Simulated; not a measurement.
# SrRu2As2 (I4/mmm): from the first guess to the electronic structure

Aim: bring SrRu2As2 (I4/mmm) to zero pressure, then compute its bands, density of states and charges.

Computed with an electronic-structure code (DFT r²SCAN, scalar-relativistic, plane waves, PAW (the target; the first runs use scalar-relativistic PBE), unless a step's input says otherwise).

**Measured values to compare with.**

From “Magnetic, Thermal, and Transport Properties of Layered Arsenides BaRu2As2 and SrRu2As2”, 2009, arxiv:0901.4582, for a powder of SrRu2As2: lattice constant a 4.1713 ± 0.0001 Å; lattice constant c 11.1845 ± 0.0004 Å.

How close the calculation comes is told below.

## Step 1: The starting structure

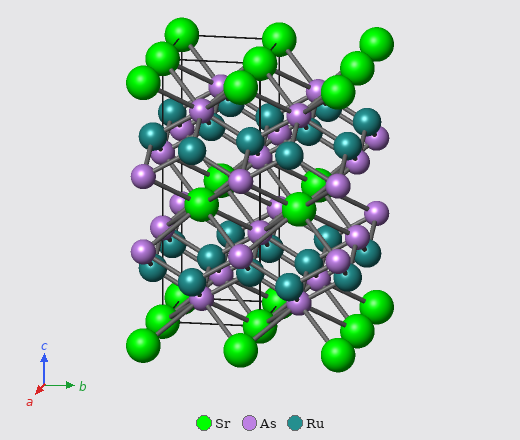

The starting structure, seen slightly off an axis (strontium green, arsenic purple, ruthenium teal). 2×2×1 cells are drawn. Atoms on the faces are drawn again on the opposite ones. The cell drawn here is the conventional one.

Coordinates:

```xyz
5
Lattice="-2.0874 2.0874 5.7005 2.0874 -2.0874 5.7005 2.0874 2.0874 -5.7005" Properties=species:S:1:pos:R:3 pbc="T T T"
Sr    0.0000    0.0000    0.0000
As    0.0000    0.0000    7.3334
As    0.0000    0.0000    4.0676
Ru    2.0874    0.0000    2.8502
Ru    0.0000    2.0874    2.8502
```

## Step 2: Full relaxation (PBE, 6×6×6 mesh)

input.yaml reads:

```yaml
crystal:
  lattice:
    - [-2.0874049957, 2.0874049957, 5.7004824007]
    - [2.0874049957, -2.0874049957, 5.7004824007]
    - [2.0874049957, 2.0874049957, -5.7004824007]
  atoms:
    - { symbol: Sr, position: [0.0, 0.0, 0.0] }
    - { symbol: As, position: [0.64322202, 0.64322202, 0.0] }
    - { symbol: As, position: [0.35677798, 0.35677798, 0.0] }
    - { symbol: Ru, position: [0.25, 0.75, 0.5] }
    - { symbol: Ru, position: [0.75, 0.25, 0.5] }
basis:
  ecutwfc: 420
  ecutrho_ratio: 4
kpoints:
  mp_grid: { grid: [6, 6, 6] }
hamiltonian:
  xc: pbe
scf:
  occupations: { method: gaussian, width: 0.05 }
output:
  forces: true
  stress: true
  eigenvalues: true
relax:
  f_tol: 0.03
  max_steps: 60
  cell: { stress_tol: 0.3 }
```

Launch:

```
> dft run input.yaml --threads 4 --pin off --max-ram 10240MiB --backend cpu --events-out ev --progress --plain --runs-dir out
```

What it wrote:

```text
Warning: RAYON_NUM_THREADS=4 ignored (pool sized by the plan → 4); use --threads N
basis.fft_grid_basis auto: the FFT boxes are laid along the combinations [[1, 0, 1], [0, 1, 1], [0, 0, 1]] of the cell's own vectors, 4.175, 4.175 and 6.420 Å long. The dense box has 30×30×45 points. Along the cell's own vectors, as sized, it would have 45×45×45, 2.25 times as many. Of the 16 symmetry operations that the crystal satisfies within crystal.symmetry.tolerance (time reversal apart; of a slab, those that keep its plane) the dense box along the cell's own vectors carries 16, and the one as laid loses 12 of those. basis.fft_grid_basis: typed keeps the cell's own vectors: state it where this run's energies or levels are differenced outside the engine with another run's, or held beside a run that keeps those vectors.
Engine: dft, aarch64-unknown-linux-gnu
Pseudopotentials: kind: paw
Pseudopotential: Sr, paw, valence charge 10, recommended cutoff 420 eV (normal), Sr.paw
Pseudopotential: As, paw, valence charge 15, recommended cutoff 420 eV (normal), As.paw
Pseudopotential: Ru, paw, valence charge 16, recommended cutoff 420 eV (normal), Ru.paw
Functional definition: PBE
  parameter kappa = 0.804
  parameter beta = 0.06672455060314922
  exchange = pbe_x(kappa = kappa, mu = beta*pi^2/3)
  correlation = pbe_c(beta = beta)
Crystal: 5 atoms, lattice volume = 99.354 Å³
Basis set: ecut = 420 eV, 1959 PW (Γ), FFT grids on a1+a3, a2+a3, a3, exchange–correlation on 60×60×90 points (8 copies of the dense FFT grid, shifted against one another)
Bands: 44, of which v1, the nominal top of the filled ones, is band 36 counted from 1 (35 counted from 0)
Symmetry: 16 space group operations
Space group: I4/mmm (ITA 139), of the structure as read, at distance tolerance 4.6e-5 Å
k-points: 30 of 216
Non-local potential: Sr, projectors of the file, l = 0: 3, l = 1: 2, l = 2: 2
Non-local potential: As, projectors of the file, l = 0: 2, l = 1: 2, l = 2: 3, l = 3: 1
Non-local potential: Ru, projectors of the file, l = 0: 3, l = 1: 2, l = 2: 2, l = 3: 1
PAW form: soft (Blöchl's): semilocal exchange-correlation on the pseudo side does not see the compensation charge
PAW one-centre angular grid: Sr, 110 points (default); XC on 64 Gauss nodes
PAW one-centre angular grid: As, 590 points (default); XC on 64 Gauss nodes
PAW one-centre angular grid: Ru, 590 points (default); XC on 64 Gauss nodes
Initial density: superposition of atomic densities (neutral atoms: chi_scale 0, normalization atom), corrected by the library's trained network
Initial wavefunctions: pseudopotential atomic-orbital guess
Functional: x = pbe(κ = 0.804, μ = 0.2195149727645171), c = pbe(β = 0.06672455060314922)
SCF iter   1: F=—  HF=-25017.146089 eV  |F-HF|=—  |Δ(HF+E_count)|=         —  Δρ=3.94e-3  dr2=3.99e-2  ethr=1.77e-3  ⟨swp⟩=7.6  Hψ=5648  notcnv=0  defer=6
preconditioner: auto → Kerker (q_TF=auto, 2.586 Å⁻¹)  [metal: Δε(μ)=0.045 eV  Ē_g=9.446 eV  σ=0.050 eV  W_gap=0.47  n_scr=32 (ndim 8)  ℏωp=21.7 eV  f_vac=0.001  D(μ)=2.09/eV (n_scr^D=10)]
SCF iter   2: F=—  HF=-25017.150797 eV  |F-HF|=—  |Δ(HF+E_count)|=   4.71e-3  Δρ=1.79e-3  dr2=4.31e-3  ethr=5.54e-5  ⟨swp⟩=2.0  Hψ=1737  notcnv=0  defer=20
preconditioner: auto → Resta (q_TF=auto, 2.586 Å⁻¹)  ε∞=6.3  [insulator: Δε(μ)=0.051 eV  Ē_g=9.442 eV  σ=0.050 eV  W_gap=0.52  n_scr=32 (ndim 8)  ℏωp=21.7 eV  f_vac=0.001  D(μ)=2.05/eV (n_scr^D=10)  ε∞_Penn≈6.3]
SCF iter   3: F=—  HF=-25017.150544 eV  |F-HF|=—  |Δ(HF+E_count)|=   2.53e-4  Δρ=7.54e-4  dr2=1.41e-3  ethr=5.99e-6  ⟨swp⟩=1.8  Hψ=1449  notcnv=0  defer=20
SCF iter   4: F=—  HF=-25017.150447 eV  |F-HF|=—  |Δ(HF+E_count)|=   9.66e-5  Δρ=2.93e-4  dr2=2.06e-4  ethr=1.96e-6  ⟨swp⟩=2.0  Hψ=1532  notcnv=0  defer=20
SCF iter   5: F=—  HF=-25017.150428 eV  |F-HF|=—  |Δ(HF+E_count)|=   1.92e-5  Δρ=8.98e-5  dr2=2.26e-5  ethr=2.86e-7  ⟨swp⟩=2.5  Hψ=1938  notcnv=0  defer=20
SCF iter   6: F=—  HF=-25017.150433 eV  |F-HF|=—  |Δ(HF+E_count)|=   4.71e-6  Δρ=3.13e-5  dr2=1.15e-6  ethr=3.14e-8  ⟨swp⟩=2.0  Hψ=2067  notcnv=0  defer=20
SCF iter   7: F=—  HF=-25017.150433 eV  |F-HF|=—  |Δ(HF+E_count)|=   2.32e-7  Δρ=8.90e-6  dr2=1.29e-7  ethr=1.60e-9  ⟨swp⟩=2.0  Hψ=2231  notcnv=0  defer=20
SCF iter   8: F=-25017.150433 eV  HF=-25017.150433 eV  |F-HF|=2.99e-9  |Δ(HF+E_count)|=   1.22e-8  Δρ=1.89e-6  dr2=6.10e-9  ethr=1.39e-10  ⟨swp⟩=10.5  Hψ=5497  notcnv=0
SCF 1 converged in 8 iterations: F = -25017.150433 eV  dr2 = 6.10e-9
relax step   1: F+E_penalty+E_count = -25017.15043265 eV  Δ(F+E_penalty+E_count) = +0.000e0 eV  max|allowed force component| = 3.913e-1 eV/Å  Δτ_max = 0.0000 Å  P = +2.264 GPa  Ω = 99.354 Å³  (8 SCF iters, dr2 threshold 1.00e-7 eV, accepted)
Crystal: 5 atoms, lattice volume = 100.735 Å³
Basis set: ecut = 420 eV, 1967 PW (Γ), FFT grids on a1+a3, a2+a3, a3, exchange–correlation on 60×60×90 points (8 copies of the dense FFT grid, shifted against one another)
Initial density: handed on by an earlier stage of this run
Initial wavefunctions: those handed on with the density
iter 1 solved again at ethr=4.63e-6 eV; its pass at ethr=3.10e-3 eV (dr2=3.33e-3 eV) is discarded
SCF iter   1: F=—  HF=-25017.165811 eV  |F-HF|=—  |Δ(HF+E_count)|=         —  Δρ=1.47e-3  dr2=3.64e-3  ethr=4.63e-6  ⟨swp⟩=2.1  Hψ=6951  notcnv=0
preconditioner: auto → Resta (q_TF=auto, 2.580 Å⁻¹)  ε∞=6.3  [insulator: Δε(μ)=0.060 eV  Ē_g=9.343 eV  σ=0.050 eV  W_gap=0.58  n_scr=32 (ndim 8)  ℏωp=21.6 eV  f_vac=0.004  D(μ)=2.03/eV (n_scr^D=10)  ε∞_Penn≈6.3]
SCF iter   2: F=—  HF=-25017.165466 eV  |F-HF|=—  |Δ(HF+E_count)|=   3.45e-4  Δρ=7.17e-4  dr2=7.24e-4  ethr=4.63e-6  ⟨swp⟩=1.2  Hψ=1330  notcnv=0
SCF iter   3: F=—  HF=-25017.165403 eV  |F-HF|=—  |Δ(HF+E_count)|=   6.36e-5  Δρ=1.47e-4  dr2=2.51e-5  ethr=1.01e-6  ⟨swp⟩=2.0  Hψ=1503  notcnv=0
SCF iter   4: F=—  HF=-25017.165405 eV  |F-HF|=—  |Δ(HF+E_count)|=   2.49e-6  Δρ=5.10e-5  dr2=2.73e-6  ethr=3.49e-8  ⟨swp⟩=2.0  Hψ=2125  notcnv=0
SCF iter   5: F=—  HF=-25017.165405 eV  |F-HF|=—  |Δ(HF+E_count)|=   4.55e-7  Δρ=2.09e-5  dr2=5.04e-7  ethr=3.80e-9  ⟨swp⟩=2.0  Hψ=2092  notcnv=0
SCF iter   6: F=-25017.165405 eV  HF=-25017.165405 eV  |F-HF|=2.07e-9  |Δ(HF+E_count)|=   1.39e-7  Δρ=3.47e-6  dr2=1.05e-8  ethr=6.94e-10  ⟨swp⟩=5.5  Hψ=4771  notcnv=0
SCF 2 converged in 6 iterations: F = -25017.165405 eV  dr2 = 1.05e-8
relax step   2: F+E_penalty+E_count = -25017.16540472 eV  Δ(F+E_penalty+E_count) = -1.497e-2 eV  max|allowed force component| = 4.645e-2 eV/Å  Δτ_max = 0.0177 Å  P = -0.355 GPa  Ω = 100.735 Å³  energy of the carried Pulay correction = -2.825e-4 eV  (6 SCF iters, dr2 threshold 5.00e-7 eV, accepted)
Crystal: 5 atoms, lattice volume = 100.456 Å³
iter 1 solved again at ethr=2.05e-7 eV; its pass at ethr=3.10e-3 eV (dr2=1.47e-4 eV) is discarded
SCF iter   1: F=—  HF=-25017.165825 eV  |F-HF|=—  |Δ(HF+E_count)|=         —  Δρ=2.80e-4  dr2=1.66e-4  ethr=2.05e-7  ⟨swp⟩=2.0  Hψ=5733  notcnv=0
preconditioner: auto → Resta (q_TF=auto, 2.581 Å⁻¹)  ε∞=6.3  [insulator: Δε(μ)=0.067 eV  Ē_g=9.353 eV  σ=0.050 eV  W_gap=0.62  n_scr=32 (ndim 8)  ℏωp=21.6 eV  f_vac=0.004  D(μ)=1.97/eV (n_scr^D=10)  ε∞_Penn≈6.3]
SCF iter   2: F=—  HF=-25017.165809 eV  |F-HF|=—  |Δ(HF+E_count)|=   1.59e-5  Δρ=1.17e-4  dr2=3.05e-5  ethr=2.05e-7  ⟨swp⟩=1.6  Hψ=1353  notcnv=0
SCF iter   3: F=—  HF=-25017.165804 eV  |F-HF|=—  |Δ(HF+E_count)|=   5.06e-6  Δρ=2.60e-5  dr2=1.10e-6  ethr=4.23e-8  ⟨swp⟩=2.0  Hψ=1427  notcnv=0
iter 4 did not close the SCF: its close was put off for the readings that it lacked (scf_convergence_deferred on its scf_iter line)
SCF iter   4: F=-25017.165804 eV  HF=-25017.165804 eV  |F-HF|=5.61e-8  |Δ(HF+E_count)|=   1.50e-7  Δρ=6.88e-6  dr2=5.49e-8  ethr=1.52e-9  ⟨swp⟩=2.0  Hψ=2129  notcnv=0
iter 5 did not close the SCF: its close was put off for the readings that it lacked (scf_convergence_deferred on its scf_iter line)
SCF iter   5: F=-25017.165804 eV  HF=-25017.165804 eV  |F-HF|=3.07e-9  |Δ(HF+E_count)|=   1.79e-8  Δρ=3.31e-6  dr2=1.30e-8  ethr=7.62e-11  ⟨swp⟩=2.0  Hψ=2142  notcnv=0
SCF iter   6: F=-25017.165804 eV  HF=-25017.165804 eV  |F-HF|=8.73e-11  |Δ(HF+E_count)|=  6.55e-10  Δρ=8.46e-7  dr2=7.53e-10  ethr=1.81e-11  ⟨swp⟩=2.0  Hψ=3971  notcnv=0
SCF 3 converged in 6 iterations: F = -25017.165804 eV  dr2 = 7.53e-10
relax step   3: F+E_penalty+E_count = -25017.16580376 eV  Δ(F+E_penalty+E_count) = -3.990e-4 eV  max|allowed force component| = 9.211e-3 eV/Å  Δτ_max = 0.0003 Å  P = +0.007 GPa  Ω = 100.456 Å³  energy of the carried Pulay correction = -2.258e-4 eV  (6 SCF iters, dr2 threshold 4.05e-7 eV, accepted)
Initial wavefunctions: pseudopotential atomic-orbital guess (no wavefunctions were taken with the density)
iter 1 solved again at ethr=8.99e-6 eV; its pass at ethr=3.10e-3 eV (dr2=6.47e-3 eV) is discarded
SCF iter   1: F=—  HF=-25017.166002 eV  |F-HF|=—  |Δ(HF+E_count)|=         —  Δρ=3.35e-5  dr2=3.40e-7  ethr=8.99e-6  ⟨swp⟩=2.6  Hψ=7949  notcnv=0
eigensolver tolerance schedule: the retry pair's looser diagonalisation over-reported the residual by 19054.01 of it (diagonalisation noise at an unbounded share of the residual, at the tolerance the schedule requests for it); recorded, not acted on — ethr = c·dr2/N_el stays at c = 1.0e-1
preconditioner: auto → Resta (q_TF=auto, 2.581 Å⁻¹)  ε∞=6.3  [insulator: Δε(μ)=0.066 eV  Ē_g=9.354 eV  σ=0.050 eV  W_gap=0.61  n_scr=32 (ndim 8)  ℏωp=21.6 eV  f_vac=0.004  D(μ)=1.98/eV (n_scr^D=10)  ε∞_Penn≈6.3]
SCF iter   2: F=—  HF=-25017.166034 eV  |F-HF|=—  |Δ(HF+E_count)|=   3.15e-5  Δρ=1.42e-5  dr2=5.22e-8  ethr=4.72e-10  ⟨swp⟩=4.0  Hψ=3968  notcnv=0
SCF iter   3: F=—  HF=-25017.166034 eV  |F-HF|=—  |Δ(HF+E_count)|=   2.09e-7  Δρ=7.73e-6  dr2=1.61e-8  ethr=7.24e-11  ⟨swp⟩=2.3  Hψ=2373  notcnv=0
iter 4 did not close the SCF: its close was put off for the readings that it lacked (scf_convergence_deferred on its scf_iter line)
SCF iter   4: F=-25017.166034 eV  HF=-25017.166034 eV  |F-HF|=7.64e-11  |Δ(HF+E_count)|=   8.77e-8  Δρ=1.44e-6  dr2=1.40e-9  ethr=2.24e-11  ⟨swp⟩=2.9  Hψ=2460  notcnv=0
iter 5 did not close the SCF: its close was put off for the readings that it lacked (scf_convergence_deferred on its scf_iter line)
SCF iter   5: F=-25017.166034 eV  HF=-25017.166034 eV  |F-HF|=8.00e-11  |Δ(HF+E_count)|=  7.86e-10  Δρ=3.86e-7  dr2=1.43e-10  ethr=1.94e-12  ⟨swp⟩=2.0  Hψ=2106  notcnv=0
SCF iter   6: F=-25017.166034 eV  HF=-25017.166034 eV  |F-HF|=4.37e-11  |Δ(HF+E_count)|=  1.46e-11  Δρ=2.33e-7  dr2=5.49e-11  ethr=1.00e-12  ⟨swp⟩=2.2  Hψ=3872  notcnv=0
SCF 4 converged in 6 iterations: F = -25017.166034 eV  dr2 = 5.49e-11
relax step   4: F+E_penalty+E_count = -25017.16603385 eV  Δ(F+E_penalty+E_count) = -2.301e-4 eV  max|allowed force component| = 9.295e-3 eV/Å  Δτ_max = 0.0000 Å  P = +0.005 GPa  Ω = 100.456 Å³  stress off target by 1.33e-2 GPa  SCF on the basis re-selected at this cell (its energy is not comparable with the rows above)  (6 SCF iters)
basis re-selected at this cell: Δ(F+E_penalty+E_count) = -2.301e-4 eV, ΔP = -0.002 GPa vs the last step (what re-selecting the basis moved, of the pressure what is left beyond the Pulay correction that the steps carried, after the strain that the cell walked since its last selection, with what the two solves' SCF thresholds leave and, on support functions, any second-order correction that the steps lacked; it is no measure of the basis error at this ecutwfc). This SCF's stress stands 1.33e-2 GPa from its target on what of the cell is left free (relax.cell.stress_tol is 3.00e-1 GPa) and its largest allowed force component is 9.30e-3 eV/Å (relax.f_tol is 3.00e-2 eV/Å): within both
SCF converged after 6 iterations
Free energy (F): -25017.166034 eV
Harris-Foulkes:  -25017.166034 eV  (|F-HF|=4.37e-11)
Internal energy: -25017.163564 eV  (E = F + TS)
E sigma→0 (E₀):  -25017.164799 eV
Entropy (-TS):   -0.002470 eV (-0.494 meV/atom)
Fermi energy:    13.877658 eV
--- Per-component energies (eV) ---
  E_band       = -803.620262
  E_kinetic    = 1487.792828
  E_local      = -8647.184972  (includes V_loc(G=0)·N_el)
  E_nonlocal   = -446.452245
  E_hartree    = 3815.473157
  E_xc         = -714.373199
  E_vxc        = -801.214241  (∫ρ·V_xc dr)
  E_paw        = -13291.502135  (= ΣΔE_a)
  E_vpaw       = -27.507852  (= ΣTr[D̂ρ^β])
  E_aug_tail   = -0.000362  (compensation charges beyond the density's cutoff)
  E_ewald      = -7220.916635
  E_smearing   = -0.002470  (= −TS)
  E_closure    = 0.000000  (closes the sum)
  Σ components = -25017.166034   (vs F -25017.166034, Δ=0.00e0)
--- Forces (eV/Å), atoms counted from 1 ---
  atom   1  Sr     0.00000000     0.00000000     0.00000000
  atom   2  As    -0.00000000     0.00000000     0.00929527
  atom   3  As     0.00000000    -0.00000000    -0.00929527
  atom   4  Ru    -0.00000000     0.00000000     0.00000000
  atom   5  Ru     0.00000000     0.00000000    -0.00000000
  max |Σ_I F_I| component: 1.73e-18 eV/Å
--- Stress (GPa, compression-positive) ---
        0.013260       0.000000       0.000000
        0.000000       0.013260      -0.000000
        0.000000      -0.000000      -0.011458
  P = ⅓ Tr σ = 0.0050 GPa (0.050 kbar)
--- Band table (eV; the first three rows and the last of 30) ---
  k-point 0: bands = ["-58.3926", "-58.3578", "-28.6080", "-28.6080", "-28.4093", "-28.4093", "-28.3351", "-28.2899", "-21.8903", "-21.8903", "-21.8897", "-21.8849", "-21.8849", "-21.8800", "-21.8789", "-21.8706", "-21.8664", "-21.8646", "-21.6951", "-3.7261", "-3.7261", "-3.6874", "1.3704", "2.8226", "8.0475", "9.3611", "9.3611", "9.7218", "10.1684", "10.9238", "10.9238", "12.7868", "12.9808", "13.6132", "13.7291", "13.7291", "14.7927", "14.9656", "15.7831", "16.6093", "16.6093", "18.2568", "18.4356", "18.7161"]
  k-point 1: bands = ["-58.3882", "-58.3621", "-28.6147", "-28.5541", "-28.4663", "-28.4045", "-28.3287", "-28.2947", "-21.8926", "-21.8912", "-21.8895", "-21.8881", "-21.8868", "-21.8802", "-21.8763", "-21.8710", "-21.8662", "-21.8645", "-21.6908", "-3.7753", "-3.7579", "-3.6745", "1.6863", "2.8603", "8.3819", "8.9445", "9.6078", "9.9028", "10.1687", "10.5603", "11.0708", "12.6065", "12.8978", "13.0932", "13.1594", "13.2326", "14.5121", "15.1753", "15.2848", "16.8042", "17.6311", "17.6902", "18.2585", "18.8824"]
  k-point 2: bands = ["-58.3793", "-58.3706", "-28.6280", "-28.5790", "-28.4450", "-28.3948", "-28.3157", "-28.3044", "-21.8957", "-21.8929", "-21.8925", "-21.8901", "-21.8895", "-21.8812", "-21.8733", "-21.8719", "-21.8671", "-21.8645", "-21.6823", "-3.8404", "-3.8212", "-3.6520", "2.2344", "2.9562", "8.1594", "8.8276", "9.7543", "10.0760", "10.3157", "11.0895", "11.3781", "11.8753", "12.1247", "12.4554", "12.6331", "13.0891", "14.0037", "15.0855", "15.2765", "15.4459", "17.7604", "18.1511", "18.7232", "18.9839"]
  k-point 29: bands = ["-58.3926", "-58.3578", "-28.6080", "-28.6080", "-28.4093", "-28.4093", "-28.3353", "-28.2899", "-21.8881", "-21.8881", "-21.8879", "-21.8871", "-21.8871", "-21.8818", "-21.8791", "-21.8704", "-21.8662", "-21.8647", "-21.6944", "-3.7246", "-3.7246", "-3.7163", "1.9427", "2.1905", "8.1310", "9.3447", "9.3447", "9.7097", "10.1778", "10.7779", "10.7779", "12.2256", "13.6213", "13.9960", "13.9960", "14.1618", "14.6319", "14.9655", "16.1758", "17.1195", "17.4885", "17.4885", "18.2305", "18.8821"]
--- Relaxed structure (3 steps of the walk, 3 accepted, 1 SCFs on fresh bases) ---
  F+E_penalty+E_count = -25017.16603385 eV   max|allowed force component| = 9.295e-3 eV/Å   (the final SCF, on the basis selected at the relaxed cell)
  cell:  # Å, volume = 100.4559 Å³
    - [-2.099900694587295, 2.099900694587295, 5.695316186264308]
    - [2.099900694587295, -2.099900694587295, 5.695316186264308]
    - [2.099900694587295, 2.099900694587295, -5.695316186264308]
  atoms:
    - { symbol: Sr, position: [2.1624449095676672e-36, -2.2056938077590207e-35, -1.989449316802254e-35] }
    - { symbol: As, position: [0.6416963239391529, 0.6416963239391529, 1.1201731059304915e-35] }
    - { symbol: As, position: [0.3583036760608473, 0.3583036760608473, 1.0202045099830079e-35] }
    - { symbol: Ru, position: [0.25000000000000006, 0.75, 0.5] }
    - { symbol: Ru, position: [0.75, 0.25000000000000006, 0.5] }
```

Wall time 11 s (4 threads of Arm Neoverse V1, shared host); peak memory 0.51 GiB.

How the relaxation went:

```tsv
step	energy from step 1 (meV/atom)	largest force component (eV/Å)	pressure (GPa)	volume (Å³/atom)
1	0.0	0.391	2.26	19.871
2	-3.0	0.046	-0.35	20.147
3	-3.1	0.009	0.01	20.091
4	-3.1	0.009	0.01	20.091
```

Step 1 is the start. Step 4 repeats the geometry before it on a plane-wave basis chosen anew for the final cell, which leaves the energy as it was. The run keeps the 16 symmetry operations that it found, so it can't reach a distortion that breaks them.

Result: volume 20.091 Å³/atom, pressure 0.01 GPa, no gap.

[end of part 1 of 3]
